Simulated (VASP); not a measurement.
# FeSb: structure and properties in VASP, part 3 of 8

Wanted: the relaxed cell of FeSb and its properties. The start is a cell from a database of measured crystal structures.

VASP 6.6.1; PBEsol, DFT+U (Fe d 5 eV), spin-polarised from a ferromagnetic start; plane waves and PAW (Fe, Sb).

Still holding for the runs below: The magnetic state follows from one typed start and may not be the lowest. The k-mesh is coarse for a metal. A U on the itinerant d states of such a compound is hard to justify; it moves the bands at the Fermi level and favours large moments.

So far, moment of the cell, from the last line of the log (μB): step 2 (full relaxation (PBEsol + U)) 6.30. The relaxed cell has a = 4.227, c = 5.412 Å (conventional setting).

The database entry behind the starting cell differs from later determinations by our own check (0.1 to 0.3 % short, probably kX units), so it need not match the best structure at ambient conditions.

### Step 3. Second relaxation

A relaxation keeps the plane waves of the cell it began with, so it is repeated from the new cell, on a basis made for it. The mesh changes with the cell too.

Input file INCAR:

```
SYSTEM = FeSb
PREC = Accurate
ENCUT = 400
EDIFF = 1E-06
NELM = 100
ISMEAR = 0
SIGMA = 0.05
LREAL = .FALSE.
ALGO = Normal
GGA = PS
NBANDS = 21
ISPIN = 2
MAGMOM = 3 3 0 0
LDAU = .TRUE.
LDAUTYPE = 2
LDAUL = 2 -1
LDAUU = 5 0
LDAUJ = 0 0
LDAUPRINT = 1
LASPH = .TRUE.
LMAXMIX = 4
LORBIT = 11
LWAVE = .FALSE.
LCHARG = .FALSE.
KPAR = 4
IBRION = 2
NSW = 60
ISIF = 3
EDIFFG = -0.01
```

Input file POSCAR:

```
FeSb
1.0
    4.2268440126      0.0000000000      0.0000000000
   -2.1134220063      3.6605542928      0.0000000000
    0.0000000000      0.0000000000      5.4118682918
Fe Sb
2 2
Direct
    0.0000000000      0.0000000000      0.0000000000
    0.0000000000      0.0000000000      0.5000000000
    0.3333333333      0.6666666667      0.2500000000
    0.6666666667      0.3333333333      0.7500000000
```

Input file KPOINTS:

```
Automatic mesh
0
Gamma
7 7 5
0 0 0
```

The projector-augmented-wave data sets are Fe and Sb (PBE family, release 64).

The run is started by

```sh
$ mpirun -np 4 vasp_std
```

The program printed:

```text
[banner, memory and clock lines left out]
running    4 mpi-ranks, on    1 nodes
 distrk:  each k-point on    1 cores,    4 groups
 distr:  one band on    1 cores,    1 groups

 POSCAR found type information on POSCAR FeSb
 POSCAR found :  2 types and       4 ions
 [... a notice as in an earlier step ...]

 LDA part: xc-table for (Slater+PW92), standard interpolation
 POSCAR, INCAR and KPOINTS ok, starting setup
 FFT: planning ... GRIDC
 FFT: planning ... GRID_SOFT
 FFT: planning ... GRID
 WAVECAR not read
 entering main loop
       N       E                     dE             d eps       ncg     rms          rms(c)
DAV:   1     0.139850360818E+03    0.13985E+03   -0.88569E+03  2016   0.954E+02
DAV:   2    -0.119508572564E+02   -0.15180E+03   -0.14523E+03  2016   0.235E+02
DAV:   3    -0.205060489924E+02   -0.85552E+01   -0.80895E+01  2548   0.677E+01
DAV:   4    -0.207325723674E+02   -0.22652E+00   -0.22577E+00  2318   0.111E+01
DAV:   5    -0.207389664292E+02   -0.63941E-02   -0.63927E-02  2613   0.192E+00    0.195E+01
DAV:   6    -0.211933990604E+02   -0.45443E+00   -0.39719E+01  2418   0.115E+02    0.266E+01
DAV:   7    -0.191316975839E+02    0.20617E+01   -0.11701E+01  2306   0.614E+01    0.709E+00
DAV:   8    -0.195092856395E+02   -0.37759E+00   -0.11925E+00  2781   0.771E+00    0.384E+00
DAV:   9    -0.197555136382E+02   -0.24623E+00   -0.75485E-01  2995   0.808E+00    0.244E+00
DAV:  10    -0.198796477709E+02   -0.12413E+00   -0.12587E-01  2617   0.434E+00    0.131E+00
DAV:  11    -0.199509342467E+02   -0.71286E-01   -0.12271E-01  2582   0.469E+00    0.679E-01
DAV:  12    -0.199662387243E+02   -0.15304E-01   -0.16502E-02  2803   0.168E+00    0.441E-01
DAV:  13    -0.199729568552E+02   -0.67181E-02   -0.72381E-03  2630   0.110E+00    0.163E-01
DAV:  14    -0.199734973316E+02   -0.54048E-03   -0.11045E-03  2614   0.332E-01    0.851E-02
DAV:  15    -0.199735547285E+02   -0.57397E-04   -0.13301E-04  2669   0.168E-01    0.375E-02
DAV:  16    -0.199735738284E+02   -0.19100E-04   -0.52423E-05  3094   0.866E-02    0.162E-02
DAV:  17    -0.199735806562E+02   -0.68278E-05   -0.10429E-05  2722   0.304E-02    0.974E-03
DAV:  18    -0.199735810852E+02   -0.42899E-06   -0.18236E-06  1524   0.192E-02
   1 F= -.19973581E+02 E0= -.19972748E+02  d E =-.199736E+02  mag=     6.3149
 curvature:   0.00 expect dE= 0.000E+00 dE for cont linesearch  0.000E+00
 trial: gam= 0.00000 g(F)=  0.178E-47 g(S)=  0.513E-03 ort = 0.000E+00 (trialstep = 0.100E+01)
 search vector abs. value=  0.513E-03
 bond charge predicted
       N       E                     dE             d eps       ncg     rms          rms(c)
DAV:   1    -0.199762706544E+02   -0.26900E-02   -0.51793E-02  2231   0.325E+00    0.441E-01
DAV:   2    -0.199743744569E+02    0.18962E-02   -0.17061E-02  2448   0.258E+00    0.464E-01
DAV:   3    -0.199739200126E+02    0.45444E-03   -0.17818E-03  2438   0.938E-01    0.105E-01
DAV:   4    -0.199738148204E+02    0.10519E-03   -0.47638E-04  2834   0.288E-01    0.518E-02
DAV:   5    -0.199737663944E+02    0.48426E-04   -0.12509E-04  2340   0.783E-02    0.220E-02
DAV:   6    -0.199737643545E+02    0.20399E-05   -0.88538E-06  2602   0.422E-02    0.157E-02
DAV:   7    -0.199737644326E+02   -0.78106E-07   -0.98447E-07  1167   0.885E-03
   2 F= -.19973764E+02 E0= -.19972875E+02  d E =-.183347E-03  mag=     6.3206
[...]
3 F= -.19973776E+02 E0= -.19972895E+02  d E =-.194580E-03  mag=     6.3196
[...]
4 F= -.19973824E+02 E0= -.19972961E+02  d E =-.481319E-04  mag=     6.3193
 trial-energy change:   -0.000048  1 .order   -0.000047   -0.000060   -0.000034
 step:   2.2483(harm=  2.2483)  dis= 0.00000  next Energy=   -19.973845 (dE=-0.698E-04)
 bond charge predicted
       N       E                     dE             d eps       ncg     rms          rms(c)
DAV:   1    -0.199739334375E+02   -0.10900E-03   -0.65436E-03  2166   0.605E-01    0.743E-02
DAV:   2    -0.199738695868E+02    0.63851E-04   -0.22610E-04  2519   0.215E-01    0.551E-02
DAV:   3    -0.199738568978E+02    0.12689E-04   -0.28386E-05  2587   0.105E-01    0.288E-02
DAV:   4    -0.199738490235E+02    0.78742E-05   -0.15967E-05  2655   0.375E-02    0.108E-02
DAV:   5    -0.199738479548E+02    0.10688E-05   -0.51080E-06  2240   0.361E-02    0.374E-03
DAV:   6    -0.199738480427E+02   -0.87912E-07   -0.57451E-07  1068   0.609E-03
   5 F= -.19973848E+02 E0= -.19973005E+02  d E =-.723777E-04  mag=     6.3191
 curvature:  -1.27 expect dE=-0.113E-05 dE for cont linesearch -0.151E-06
 trial: gam= 0.00000 g(F)=  0.157E-47 g(S)=  0.894E-06 ort =-0.289E-05 (trialstep = 0.122E+01)
 search vector abs. value=  0.894E-06
 reached required accuracy - stopping structural energy minimisation
```

Elapsed: 3.3 min, on 4 MPI ranks of AMD EPYC 7R43, shared host; peak memory 0.74 GiB; 13 min of CPU time.

From OUTCAR (step 3):

```text
  LATTYP: Found a hexagonal cell.
 ALAT       =     4.2268440126
 C/A-ratio  =     1.2803567569

 Found     24 irreducible k-points:

   k-points           NKPTS =     24   k-points in BZ     NKDIM =     24   number of bands    NBANDS=     21

   ENCUT  =  400.0 eV  29.40 Ry    5.42 a.u.   6.89  6.89  8.83*2*pi/ulx,y,z

   NELECT =      26.0000    total number of electrons

atom =   1  type =  1  l = 2

 onsite density matrix

spin component  1

  0.9489 -0.0000  0.0000  0.0023  0.0000
 -0.0000  0.9475  0.0000 -0.0000  0.0023
  0.0000  0.0000  0.9338 -0.0000  0.0000
  0.0023 -0.0000 -0.0000  0.9475  0.0000
  0.0000  0.0023  0.0000  0.0000  0.9489

spin component  2

  0.1516 -0.0000 -0.0000 -0.1029 -0.0000
 -0.0000  0.1151 -0.0000 -0.0000 -0.1029
 -0.0000 -0.0000  0.9002  0.0000  0.0000
 -0.1029 -0.0000  0.0000  0.1151 -0.0000
 -0.0000 -0.1029  0.0000 -0.0000  0.1516

 occupancies and eigenvectors

  o =  0.0289  v =  0.0000  0.0000  0.0000  0.0000  0.0000  0.6425  0.0000 -0.0000  0.7663  0.0000      0.0000  0.0000  0.0000  0.0000  0.0000  0.0000  0.0000  0.0000  0.0000  0.0000
  o =  0.0289  v =  0.0000  0.0000  0.0000  0.0000  0.0000 -0.0000  0.7663 -0.0000 -0.0000  0.6425      0.0000  0.0000  0.0000  0.0000  0.0000  0.0000  0.0000  0.0000  0.0000  0.0000
  o =  0.2378  v =  0.0000  0.0000  0.0000  0.0000  0.0000  0.7663  0.0000  0.0000 -0.6425 -0.0000      0.0000  0.0000  0.0000  0.0000  0.0000  0.0000  0.0000  0.0000  0.0000  0.0000
  o =  0.2378  v =  0.0000  0.0000  0.0000  0.0000  0.0000 -0.0000  0.6425  0.0000  0.0000 -0.7663      0.0000  0.0000  0.0000  0.0000  0.0000  0.0000  0.0000  0.0000  0.0000  0.0000
  o =  0.9002  v =  0.0000  0.0000  0.0000  0.0000  0.0000 -0.0000 -0.0000  1.0000  0.0000  0.0000      0.0000  0.0000  0.0000  0.0000  0.0000  0.0000  0.0000  0.0000  0.0000  0.0000
  o =  0.9338  v =  0.0000 -0.0000 -1.0000 -0.0000  0.0000  0.0000  0.0000  0.0000  0.0000  0.0000      0.0000  0.0000  0.0000  0.0000  0.0000  0.0000  0.0000  0.0000  0.0000  0.0000
  o =  0.9458  v = -0.5952 -0.0000  0.0000  0.8036  0.0000  0.0000  0.0000  0.0000  0.0000  0.0000      0.0000  0.0000  0.0000  0.0000  0.0000  0.0000  0.0000  0.0000  0.0000  0.0000
  o =  0.9458  v =  0.0000 -0.8036  0.0000 -0.0000  0.5952  0.0000  0.0000  0.0000  0.0000  0.0000      0.0000  0.0000  0.0000  0.0000  0.0000  0.0000  0.0000  0.0000  0.0000  0.0000
  o =  0.9506  v =  0.8036 -0.0000 -0.0000  0.5952 -0.0000  0.0000  0.0000  0.0000  0.0000  0.0000      0.0000  0.0000  0.0000  0.0000  0.0000  0.0000  0.0000  0.0000  0.0000  0.0000
  o =  0.9506  v = -0.0000 -0.5952 -0.0000 -0.0000 -0.8036  0.0000  0.0000  0.0000  0.0000  0.0000      0.0000  0.0000  0.0000  0.0000  0.0000  0.0000  0.0000  0.0000  0.0000  0.0000

atom =   2  type =  1  l = 2

 onsite density matrix

spin component  1

  0.9489  0.0000  0.0000 -0.0023  0.0000
  0.0000  0.9475 -0.0000 -0.0000 -0.0023
  0.0000 -0.0000  0.9338  0.0000  0.0000
 -0.0023 -0.0000  0.0000  0.9475 -0.0000
  0.0000 -0.0023  0.0000 -0.0000  0.9489

spin component  2

  0.1516  0.0000  0.0000  0.1029 -0.0000
  0.0000  0.1151  0.0000 -0.0000  0.1029
  0.0000  0.0000  0.9002 -0.0000  0.0000
  0.1029 -0.0000 -0.0000  0.1151  0.0000
 -0.0000  0.1029  0.0000  0.0000  0.1516

 occupancies and eigenvectors

  o =  0.0289  v =  0.0000  0.0000  0.0000  0.0000  0.0000  0.6425 -0.0001 -0.0000 -0.7663  0.0000      0.0000  0.0000  0.0000  0.0000  0.0000  0.0000  0.0000  0.0000  0.0000  0.0000
  o =  0.0289  v =  0.0000  0.0000  0.0000  0.0000  0.0000 -0.0000 -0.7663 -0.0000  0.0001  0.6425      0.0000  0.0000  0.0000  0.0000  0.0000  0.0000  0.0000  0.0000  0.0000  0.0000
  o =  0.2378  v =  0.0000  0.0000  0.0000  0.0000  0.0000  0.7663  0.0000 -0.0000  0.6425  0.0000      0.0000  0.0000  0.0000  0.0000  0.0000  0.0000  0.0000  0.0000  0.0000  0.0000
  o =  0.2378  v =  0.0000  0.0000  0.0000  0.0000  0.0000  0.0000 -0.6425  0.0000  0.0000 -0.7663      0.0000  0.0000  0.0000  0.0000  0.0000  0.0000  0.0000  0.0000  0.0000  0.0000
  o =  0.9002  v =  0.0000  0.0000  0.0000  0.0000  0.0000  0.0000  0.0000  1.0000 -0.0000  0.0000      0.0000  0.0000  0.0000  0.0000  0.0000  0.0000  0.0000  0.0000  0.0000  0.0000
  o =  0.9338  v =  0.0000  0.0000 -1.0000  0.0000  0.0000  0.0000  0.0000  0.0000  0.0000  0.0000      0.0000  0.0000  0.0000  0.0000  0.0000  0.0000  0.0000  0.0000  0.0000  0.0000
  o =  0.9458  v = -0.5952  0.0000  0.0000 -0.8036  0.0000  0.0000  0.0000  0.0000  0.0000  0.0000      0.0000  0.0000  0.0000  0.0000  0.0000  0.0000  0.0000  0.0000  0.0000  0.0000
  o =  0.9458  v =  0.0000  0.8036  0.0000  0.0000  0.5952  0.0000  0.0000  0.0000  0.0000  0.0000      0.0000  0.0000  0.0000  0.0000  0.0000  0.0000  0.0000  0.0000  0.0000  0.0000
  o =  0.9506  v = -0.8036 -0.0000  0.0000  0.5952  0.0000  0.0000  0.0000  0.0000  0.0000  0.0000      0.0000  0.0000  0.0000  0.0000  0.0000  0.0000  0.0000  0.0000  0.0000  0.0000
  o =  0.9506  v =  0.0000 -0.5952  0.0000 -0.0000  0.8036  0.0000  0.0000  0.0000  0.0000  0.0000      0.0000  0.0000  0.0000  0.0000  0.0000  0.0000  0.0000  0.0000  0.0000  0.0000

 E-fermi :   6.8043

 spin component 1
 k-point     1 :       0.0000    0.0000    0.0000
  band No.  band energies     occupation
    ...
      9       0.9330      1.00000
     10       1.3454      1.00000
     11       1.7765      1.00000
     12       1.7765      1.00000
     13       4.5135      1.00000
     14       6.8656      0.04161
     15       6.8656      0.04160
     16       7.5227      0.00000
     17       7.5227      0.00000
     18       9.2092      0.00000
    ...

 k-point     2 :       0.1429    0.0000    0.0000
  band No.  band energies     occupation
    ...
     11       1.7657      1.00000
     12       1.7763      1.00000
     13       4.4827      1.00000
     14       5.0319      1.00000
     15       5.8612      1.00000
     16       6.9766      0.00000
     17       8.4069      0.00000
     18       9.4359      0.00000
     19      10.4312      0.00000
     20      11.0839      0.00000
    ...

 k-point     3 :       0.2857    0.0000    0.0000
  band No.  band energies     occupation
    ...
     12       1.8301      1.00000
     13       3.2154      1.00000
     14       4.3869      1.00000
     15       4.8093      1.00000
     16       5.7588      1.00000
     17       8.0265      0.00000
     18       8.9909      0.00000
     19       9.9155      0.00000
     20      11.5096      0.00000
     21      11.5658      0.00000

 k-point     4 :       0.4286    0.0000    0.0000
  band No.  band energies     occupation
    ...
     13       3.2384      1.00000
     14       4.1823      1.00000
     15       4.1862      1.00000
     16       4.4695      1.00000
     17       6.7481      0.94424
     18       9.1260      0.00000
     19       9.2953      0.00000
     20      11.2410      0.00000
     21      11.3146      0.00000

  Total        0.0040602      0.0040602      0.0064166      0.0000000      0.0000000      0.0000000
  in kB        0.0774868      0.0774868      0.1224585      0.0000000      0.0000000      0.0000000
  external PRESSURE =       0.0924774 kB  Pullay stress =       0.0000000 kB

  energy-cutoff  :      400.00
  volume of cell :       83.95
      direct lattice vectors                 reciprocal lattice vectors
     4.235620730  0.000000000  0.000000000     0.236092904  0.136308302  0.000000000
    -2.117810365  3.668155153 -0.000000000     0.000000000  0.272616604  0.000000000
     0.000000000 -0.000000000  5.403327062     0.000000000  0.000000000  0.185071159

 POSITION                                       TOTAL-FORCE (eV/Angst)
 -----------------------------------------------------------------------------------
     -0.00000      0.00000     -0.00000        -0.000000     -0.000000     -0.000000
     -0.00000     -0.00000      2.70166        -0.000000      0.000000     -0.000000
     -0.00000      2.44544      1.35083         0.000000     -0.000000     -0.000000
      2.11781      1.22272      4.05250        -0.000000      0.000000      0.000000
 -----------------------------------------------------------------------------------
    total drift:                               -0.000000      0.000000      0.000000

  FREE ENERGIE OF THE ION-ELECTRON SYSTEM (eV)
  ---------------------------------------------------
  free  energy   TOTEN  =       -19.9738480427 eV

  energy  without entropy=      -19.9721610787  energy(sigma->0) =      -19.97300456

 total charge
# of ion       s       p       d       tot
------------------------------------------
    1        0.383   0.390   6.139   6.912
    2        0.383   0.390   6.139   6.912
    3        1.158   1.271   0.036   2.466
    4        1.158   1.271   0.036   2.466
--------------------------------------------------
tot          3.082   3.322  12.351  18.755

 magnetization (x)
# of ion       s       p       d       tot
------------------------------------------
    1        0.034   0.024   3.289   3.347
    2        0.034   0.024   3.289   3.347
    3        0.021  -0.151   0.001  -0.129
    4        0.021  -0.151   0.001  -0.129
--------------------------------------------------
tot          0.109  -0.253   6.579   6.436

[... 4 parts as in an earlier step ...]

[... 11 further parts left out ...]
```

Step by step:

| step | energy less that of the first step (eV) | largest force (eV/Å) | pressure (GPa) | volume (Å³) |
| --- | --- | --- | --- | --- |
| 1 | 0.0000 | 0.0000 | 0.20 | 83.74 |
| 2 | -0.0002 | 0.0000 | -0.07 | 84.06 |
| 3 | -0.0002 | 0.0000 | -0.04 | 84.00 |
| 4 | -0.0002 | 0.0000 | -0.02 | 83.98 |
| 5 | -0.0003 | 0.0000 | 0.01 | 83.95 |

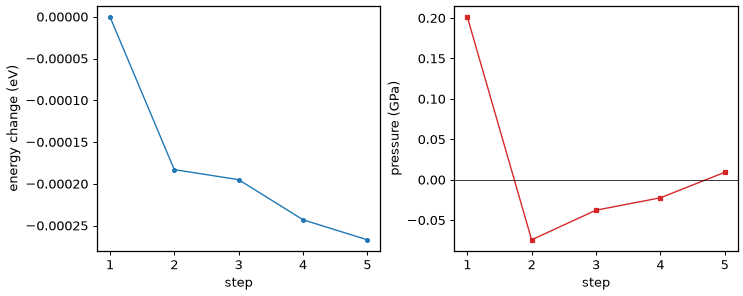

Energy and pressure along the relaxation.

```csv
"conventional cell, symmetrised",before,after,change
a (Å),4.227,4.236,+0.2 %
b (Å),4.227,4.236,+0.2 %
c (Å),5.412,5.403,-0.2 %
volume (Å³/atom),20.93,20.99,+0.3 %
```

Final coordinates:

```xyz
4
Lattice="4.2356 0.0000 0.0000 -2.1178 3.6682 0.0000 0.0000 0.0000 5.4033" Properties=species:S:1:pos:R:3 pbc="T T T"
Fe    0.0000    0.0000    0.0000
Fe    0.0000    0.0000    2.7017
Sb    0.0000    2.4454    1.3508
Sb    2.1178    1.2227    4.0525
```

Numbers from this step:

```yaml
irreducible_k_points: 24
free_energy_toten: -19.97 eV
energy_at_zero_smearing: -19.97 eV
fermi_energy: 6.804 eV
pressure: 0.009248 GPa
moment_of_the_cell_from_the_last_line_of_the_log: 6.319 μB
scf_cycles_over_all_ionic_steps: 42
```

It ends with forces that vanish by symmetry and a pressure of 0.01 GPa.

(Continued in part 4 of 8.)

[Lines on the potential files, build, host, timing and source positions are cut from VASP's logs without a mark.]

[Logs are printed without paths, hosts, clocks, repeated set-up lines and the standing remarks that a program may print on its own settings, such as how far it seeks lower states.]

[Hosts, paths, dates, database ids (printed as entryN), source tags and the programs' standing remarks are cut or masked in the printed files.]

[A measured line is paired with the nearest computed mode of its activity, which favours agreement.]

[In band tables of VASP the shares of atoms and orbitals are scaled to a sum of 1 inside the atoms' spheres.]
